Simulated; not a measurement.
# Settings and their price: ThTi2O6 (C2/m) (72 atoms)

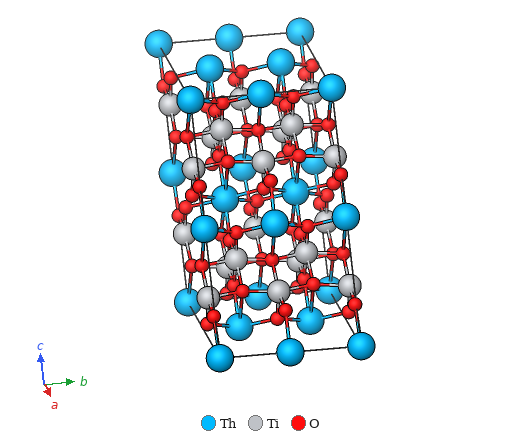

The cell (thorium blue, titanium light grey, oxygen red). Some periodic images of atoms are drawn too.

The cell holds 72 atoms: 8 Th, 16 Ti and 48 O. Cell: a = 9.822 Å, b = 7.648 Å, c = 14.072 Å, α = 90.0°, β = 118.8°, γ = 90.0°. It derives from ThTi2O6 (C2/m), repeated 1×2×2. ThTi2O6, space group C2/m, structure from the Crystallography Open Database, 1 x 2 x 2 conventional cells; every coordinate displaced by a Gaussian of 0.02 Å.

Geometry: as built.

Reference run: Kohn-Sham DFT, PBE, PAW (set soft_2), plane waves, cutoff 420 eV, Γ point, fixed occupations.

- r.m.s. force component: 0.9382 eV/Å
- pressure: 4.659 GPa
- gap (highest filled to lowest empty level): 3.156 eV
- SCF cycles: 10
- time: 14 s on 4 threads of Arm Neoverse V2, shared host

Q: Estimate how much each variant changes the results, and its time and memory.
- cutoff 200 eV
- accuracy high
- own harder PAW set (930 eV)
- functional BLYP
- k-mesh 2×2×2
- cutoff 350 eV
- dispersion D3(BJ)+ATM

Each row is set against the plane-wave reference (Kohn-Sham DFT, PBE, PAW (set soft_2), plane waves; r.m.s. force component 0.938 eV/Å). Energies are set beside the reference only for runs with its functional, potentials and electron count. The program adds a Pulay correction for the finite basis to its stress, so pressure follows the cutoff otherwise than in a code without one. Times are for 4 threads of Arm Neoverse V2, shared host. The reference's time includes grids, which some other runs skip.

```tsv
run	Δ force, r.m.s. (meV/Å)	share of r.m.s. force (%)	Δ energy (meV/atom)	Δ pressure (GPa)	Δ gap (eV)	cycles	time	host memory (GiB)
reference	-	-	-	-	-	10	14 s	1.3
cutoff 200 eV	1110	118	5465	4.36	-0.0571	12	6.5 s	0.67
accuracy high	0.007	8.0e-4	0	0	0	13	15 s	1.4
own harder PAW set (930 eV)	4.32	0.460	-	0.0488	-0.0058	14	54 s	5.2
functional BLYP	39.4	4.20	-	5.21	-0.0024	11	14 s	1.3
k-mesh 2×2×2	215	22.9	-4.75	0.0562	-0.0513	10	1.9 min	6.8
cutoff 350 eV	18.2	1.93	61.8	-0.0125	-0.0037	10	9.7 s	1.1
dispersion D3(BJ)+ATM	5.76	0.615	-	-2.62	0	10	14 s	1.3
```

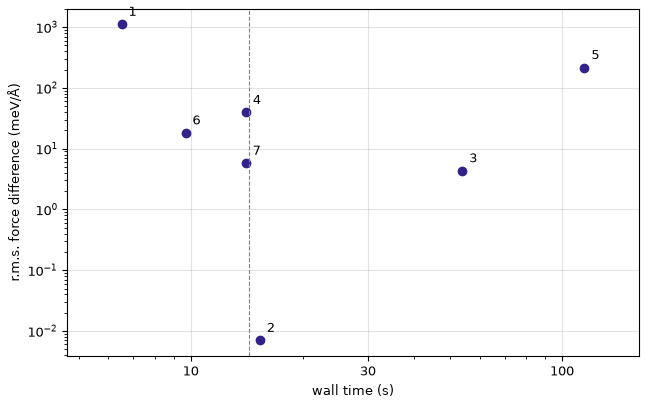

Force difference from the reference against wall time; the dashed line marks the reference's time. Points: 1 cutoff 200 eV; 2 accuracy high; 3 own harder PAW set (930 eV); 4 functional BLYP; 5 k-mesh 2×2×2; 6 cutoff 350 eV; 7 dispersion D3(BJ)+ATM.

Among the changes of functional, dispersion, potentials or spin set against this reference, functional BLYP moves the forces most, by 39 meV/Å r.m.s. (4.2 %). Among numerical settings the force difference runs from 0.007 meV/Å (accuracy high) to 1110 meV/Å (cutoff 200 eV). The tighter setting k-mesh 2×2×2 moves forces by 23 %, so the reference isn't converged in that respect. 

[Logs are printed without paths, hosts, clocks, repeated set-up lines and the standing remarks that a program may print on its own settings, such as how far it seeks lower states.]

[Hosts, paths, dates, database ids (printed as entryN), source tags and the programs' standing remarks are cut or masked in the printed files.]
